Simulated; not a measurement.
AlHSF₂: geometry relaxation

System: AlHSF₂.
Method: RKS PBE0-D4/def2-TZVP.

Figures and captions count atoms from 1; the log counts them from 0 in places.

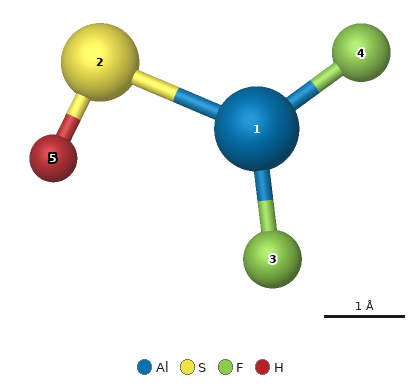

*The input geometry (ball-and-stick view, seen on its broad side; atoms are numbered from 1 in the order of the input). Sticks mark near contacts.*

## Input
```yaml
crystal:
  periodic: [false, false, false]
  atoms:
    - {symbol: Al, position_ang: [-0.841317, -0.238451, -0.012665]}
    - {symbol: S, position_ang: [0.793146, -1.469975, -0.776316]}
    - {symbol: F, position_ang: [-1.568406, 0.846618, -1.014608]}
    - {symbol: F, position_ang: [-1.674194, -0.802348, 1.287914]}
    - {symbol: H, position_ang: [0.891860, -0.724661, -1.891488]}
basis:
  gaussian: {orbitals: def2-TZVP}
hamiltonian: {xc: pbe0, dispersion: d4}
relax: {f_tol: 0.005, max_steps: 200}
```

Run on 8 threads of AMD EPYC, 31 GiB of memory available, shared host.

Launched with:
```bash
dft run in.yaml --threads 8 --pin off --events-out ev --progress --plain --max-ram 19148MiB
```

## Log
```
Functional definition: PBE0
  name "PBE0"
  cite "Adamo & Barone, J. Chem. Phys. 110, 6158 (1999) doi:10.1063/1.478522"
  cite "Perdew, Burke & Ernzerhof, Phys. Rev. Lett. 77, 3865 (1996) doi:10.1103/PhysRevLett.77.3865"
  parent pbe
  parameter a = 0.25
  parameter kappa = 0.804
  parameter beta = 0.06672455060314922
  exchange = (1 - a)*pbe_x(kappa = kappa, mu = beta*pi^2/3) + a*exact_x
  correlation = pbe_c(beta = beta)
906 factors; their error is unknown
mean field evaluation 1: about -22874.4452 eV, gradient 5.3e1 eV
mean field evaluation 2: about -22867.5276 eV, gradient 9.0e1 eV
mean field evaluation 4: about -22878.5882 eV, gradient 1.8e0 eV
mean field evaluation 8: about -22878.5965 eV, gradient 2.2e-2 eV
mean field evaluation 16: about -22878.6543 eV, gradient 3.5e-5 eV
mean field -22878.65425095 eV, -840.7750360136 hartree, gradient 3.5e-5 eV, S^2 0.000000; 0 other end points of the search recorded, 0 dependent functions left out
the calculation of the forces begins
reference -22878.65427856 eV, -840.7750370283 hartree; 24, 24 occupied and 118, 118 virtual orbitals, 906 factors
relax step   1: F+E_penalty+E_count = -22878.73571976 eV  Δ(F+E_penalty+E_count) = +0.000e0 eV  max|allowed force component| = 8.106e-1 eV/Å  Δτ_max = 0.0000 Å  (26 SCF iters, accepted)
these checks for a lower state are left out or cut short: starts, cluster_reference, orbital_swaps, neighbouring_geometries, increment
906 factors; their error is unknown
mean field -22878.73838079 eV, -840.7781277283 hartree, gradient 2.3e-5 eV, S^2 0.000000; 0 other end points of the search recorded, 0 dependent functions left out
the calculation of the forces begins
reference -22878.73840849 eV, -840.7781287461 hartree; 24, 24 occupied and 118, 118 virtual orbitals, 906 factors
relax step   2: F+E_penalty+E_count = -22878.81928432 eV  Δ(F+E_penalty+E_count) = -8.356e-2 eV  max|allowed force component| = 7.625e-1 eV/Å  Δτ_max = 0.1948 Å  (32 SCF iters, accepted)
these checks for a lower state are left out or cut short: starts, cluster_reference, orbital_swaps, neighbouring_geometries, increment
906 factors; their error is unknown
mean field evaluation 32: about -22878.7530 eV, gradient 9.0e-6 eV
mean field -22878.75304774 eV, -840.7786667288 hartree, gradient 9.0e-6 eV, S^2 0.000000; 0 other end points of the search recorded, 0 dependent functions left out
the calculation of the forces begins
reference -22878.75307546 eV, -840.7786677473 hartree; 24, 24 occupied and 118, 118 virtual orbitals, 906 factors
relax step   3: F+E_penalty+E_count = -22878.83410524 eV  Δ(F+E_penalty+E_count) = -1.482e-2 eV  max|allowed force component| = 5.082e-1 eV/Å  Δτ_max = 0.0346 Å  (28 SCF iters, accepted)
these checks for a lower state are left out or cut short: starts, cluster_reference, orbital_swaps, neighbouring_geometries, increment
906 factors; their error is unknown
mean field -22878.75768675 eV, -840.7788372090 hartree, gradient 2.7e-5 eV, S^2 0.000000; 0 other end points of the search recorded, 0 dependent functions left out
the calculation of the forces begins
reference -22878.75771448 eV, -840.7788382282 hartree; 24, 24 occupied and 118, 118 virtual orbitals, 906 factors
relax step   4: F+E_penalty+E_count = -22878.83881353 eV  Δ(F+E_penalty+E_count) = -4.708e-3 eV  max|allowed force component| = 3.799e-1 eV/Å  Δτ_max = 0.0273 Å  (28 SCF iters, accepted)
these checks for a lower state are left out or cut short: starts, cluster_reference, orbital_swaps, neighbouring_geometries, increment
906 factors; their error is unknown
mean field -22878.76619151 eV, -840.7791497532 hartree, gradient 8.6e-6 eV, S^2 0.000000; 0 other end points of the search recorded, 0 dependent functions left out
the calculation of the forces begins
reference -22878.76621925 eV, -840.7791507726 hartree; 24, 24 occupied and 118, 118 virtual orbitals, 906 factors
relax step   5: F+E_penalty+E_count = -22878.84769284 eV  Δ(F+E_penalty+E_count) = -8.879e-3 eV  max|allowed force component| = 4.936e-2 eV/Å  Δτ_max = 0.0290 Å  (29 SCF iters, accepted)
these checks for a lower state are left out or cut short: starts, cluster_reference, orbital_swaps, neighbouring_geometries, increment
906 factors; their error is unknown
mean field -22878.76640688 eV, -840.7791576680 hartree, gradient 2.1e-5 eV, S^2 0.000000; 0 other end points of the search recorded, 0 dependent functions left out
the calculation of the forces begins
reference -22878.76643462 eV, -840.7791586873 hartree; 24, 24 occupied and 118, 118 virtual orbitals, 906 factors
relax step   6: F+E_penalty+E_count = -22878.84793486 eV  Δ(F+E_penalty+E_count) = -2.420e-4 eV  max|allowed force component| = 1.339e-2 eV/Å  Δτ_max = 0.0095 Å  (29 SCF iters, accepted)
these checks for a lower state are left out or cut short: starts, cluster_reference, orbital_swaps, neighbouring_geometries, increment
906 factors; their error is unknown
mean field -22878.76642654 eV, -840.7791583904 hartree, gradient 1.7e-5 eV, S^2 0.000000; 0 other end points of the search recorded, 0 dependent functions left out
the calculation of the forces begins
reference -22878.76645427 eV, -840.7791594095 hartree; 24, 24 occupied and 118, 118 virtual orbitals, 906 factors
relax step   7: F+E_penalty+E_count = -22878.84797077 eV  Δ(F+E_penalty+E_count) = -3.591e-5 eV  max|allowed force component| = 1.224e-3 eV/Å  Δτ_max = 0.0047 Å  (23 SCF iters, accepted)
906 factors; their error is unknown
mean field evaluation 64: about -22878.6521 eV, gradient 4.9e0 eV
```

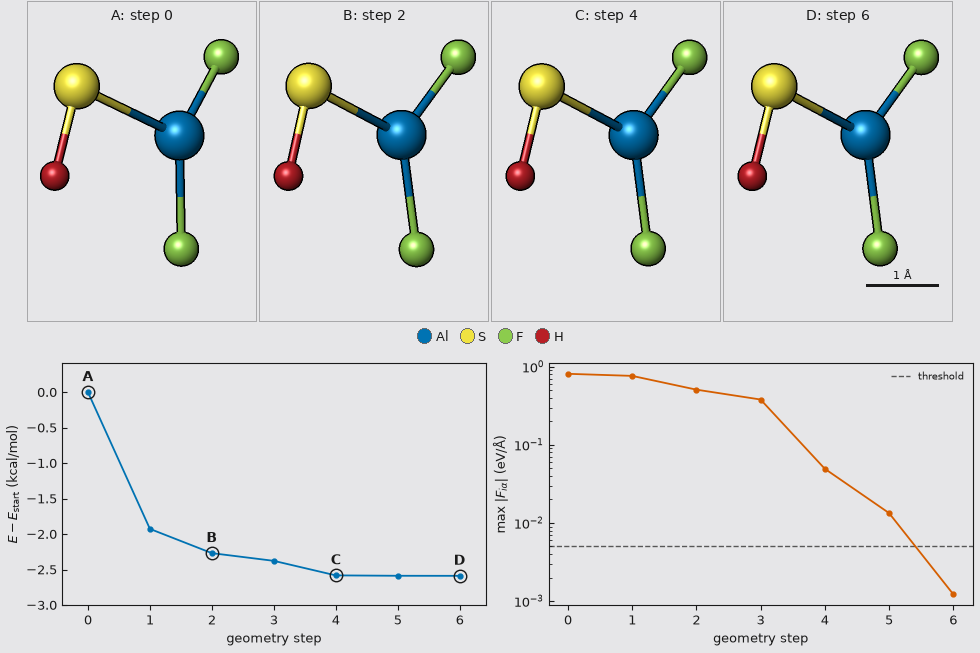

*Frames of the relaxation (ball-and-stick view, seen at a tilt) above the curves, on which the letters mark them (the first geometry is step 0 here and step 1 in the log).*

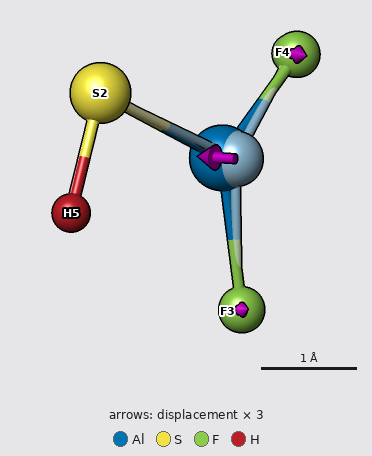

*Start (faint) and end (solid) with the displacements as pink arrows, magnified 3 times (ball-and-stick view, seen at a tilt). The two geometries are laid on each other by the best rigid fit.*

After 6 geometry steps the energy has fallen by 2.59 kcal/mol. Largest force component: 0.81 eV/Å at the start, 0.0012 eV/Å at the end. Al1 moves most after the best rigid fit: 0.17 Å. Largest moves by element: Al 0.17 Å, F 0.07 Å, S 0.02 Å, H 0.02 Å. Among the contacts that change: Al1–S2 2.184 → 2.153 Å, Al1–F4 1.644 → 1.635 Å, Al1–F3 1.646 → 1.638 Å. Among the angles that change: S2–Al1–F4 117.5° → 119.7°. (Atoms are counted from 1 in the order of the input.)

```
mean field -22878.76642654 eV, -840.7791583904 hartree, gradient 1.7e-5 eV, S^2 0.000000; 1 other end points of the search recorded, 0 dependent functions left out
the calculation of the forces begins
reference -22878.76645427 eV, -840.7791594095 hartree; 24, 24 occupied and 118, 118 virtual orbitals, 906 factors
Total energy: -22878.84799850 eV, -840.7821561048 hartree
Atom 0 at    -0.923106    -0.354081    -0.096802 Å, force     0.000255     0.000281    -0.000621 eV/Å
Atom 1 at     0.802253    -1.454948    -0.764659 Å, force     0.000548    -0.000100    -0.000551 eV/Å
Atom 2 at    -1.535005     0.877504    -0.985740 Å, force     0.000857    -0.000583    -0.000301 eV/Å
Atom 3 at    -1.637950    -0.749729     1.319908 Å, force    -0.000436    -0.000056     0.000582 eV/Å
Atom 4 at     0.894897    -0.707563    -1.879869 Å, force    -0.001224     0.000457     0.000892 eV/Å
Dipole moment:     0.187764    -0.018378    -0.208437 e Å
```

## Trajectory as extended XYZ (Å, eV, eV/Å), 7 frames, from step=1 to step=7
```
5
Properties=species:S:1:pos:R:3:forces:R:3 step=1 energy=-22878.73572
Al   -0.8413   -0.2385   -0.0127   -0.4052  -0.8106  -0.5865
S     0.7931   -1.4700   -0.7763   -0.1484   0.3785   0.2723
F    -1.5684    0.8466   -1.0146    0.2711   0.0822   0.3240
F    -1.6742   -0.8023    1.2879    0.2817   0.3303  -0.0055
H     0.8919   -0.7247   -1.8915    0.0007   0.0196  -0.0043
5
Properties=species:S:1:pos:R:3:forces:R:3 step=2 energy=-22878.81928
Al   -0.9295   -0.3775   -0.1167   -0.4467   0.3807   0.4269
S     0.8218   -1.4699   -0.7754   -0.2381   0.1172   0.0625
F    -1.5572    0.8966   -0.9801    0.2996  -0.5981   0.2974
F    -1.6476   -0.7346    1.3424    0.3745   0.1019  -0.7625
H     0.9136   -0.7035   -1.8773    0.0107  -0.0017  -0.0242
5
Properties=species:S:1:pos:R:3:forces:R:3 step=3 energy=-22878.83411
Al   -0.9146   -0.3527   -0.0978   -0.3726   0.1210   0.1820
S     0.8116   -1.4719   -0.7774   -0.1871   0.1425   0.0881
F    -1.5587    0.8852   -0.9874    0.2539  -0.3875   0.2572
F    -1.6495   -0.7453    1.3330    0.3015   0.1242  -0.5082
H     0.9123   -0.7041   -1.8776    0.0043  -0.0003  -0.0191
5
Properties=species:S:1:pos:R:3:forces:R:3 step=4 energy=-22878.83881
Al   -0.9099   -0.3505   -0.0951   -0.3306   0.0987   0.1556
S     0.8249   -1.4554   -0.7646   -0.1444   0.1261   0.0195
F    -1.5522    0.8884   -0.9762    0.2079  -0.2927   0.1692
F    -1.6588   -0.7499    1.3210    0.2616   0.0857  -0.3799
H     0.8970   -0.7214   -1.8922    0.0056  -0.0177   0.0356
5
Properties=species:S:1:pos:R:3:forces:R:3 step=5 energy=-22878.84769
Al   -0.9262   -0.3523   -0.0965    0.0494  -0.0378  -0.0254
S     0.7967   -1.4593   -0.7699   -0.0197   0.0018   0.0367
F    -1.5422    0.8767   -0.9841   -0.0073   0.0264  -0.0160
F    -1.6357   -0.7469    1.3224   -0.0061  -0.0065   0.0164
H     0.9086   -0.7071   -1.8791   -0.0163   0.0162  -0.0117
5
Properties=species:S:1:pos:R:3:forces:R:3 step=6 energy=-22878.84794
Al   -0.9242   -0.3529   -0.0971    0.0134  -0.0053  -0.0125
S     0.8010   -1.4556   -0.7651   -0.0051   0.0049   0.0025
F    -1.5382    0.8786   -0.9846    0.0026  -0.0001  -0.0012
F    -1.6368   -0.7498    1.3201   -0.0046  -0.0013   0.0077
H     0.8993   -0.7091   -1.8804   -0.0063   0.0019   0.0035
5
Properties=species:S:1:pos:R:3:forces:R:3 step=7 energy=-22878.84797
Al   -0.9231   -0.3541   -0.0968    0.0003   0.0003  -0.0006
S     0.8023   -1.4549   -0.7647    0.0005  -0.0001  -0.0006
F    -1.5350    0.8775   -0.9857    0.0009  -0.0006  -0.0003
F    -1.6380   -0.7497    1.3199   -0.0004  -0.0001   0.0006
H     0.8949   -0.7076   -1.8799   -0.0012   0.0005   0.0009
```

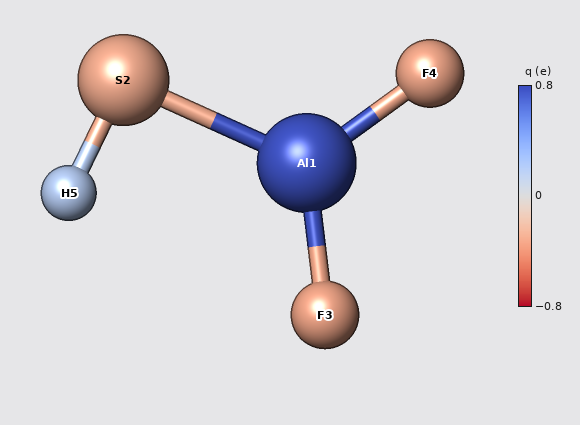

*Mulliken charges, as the colour of each atom (ball-and-stick view, seen on its broad side; atoms are numbered from 1 in the order of the input; Mulliken charges depend strongly on the basis).*

By element: Al +0.76, S −0.31, F −0.33 to −0.32 and H +0.19 e.

## Results in brief

| quantity | value |
| --- | --- |
| outcome | converged |
| total energy | −22878.8480 eV |
| mean-field energy | −22878.7665 eV |
| dispersion energy | −0.0815 eV |
| SCF solution under orbital rotations | stable |
| largest force (length of the vector) at the end | 0.002 eV/Å |
| dipole moment | 1.35 D |
| wall time | 5.5 s (CPU time 33 s) |
| peak memory | 0.49 GiB |
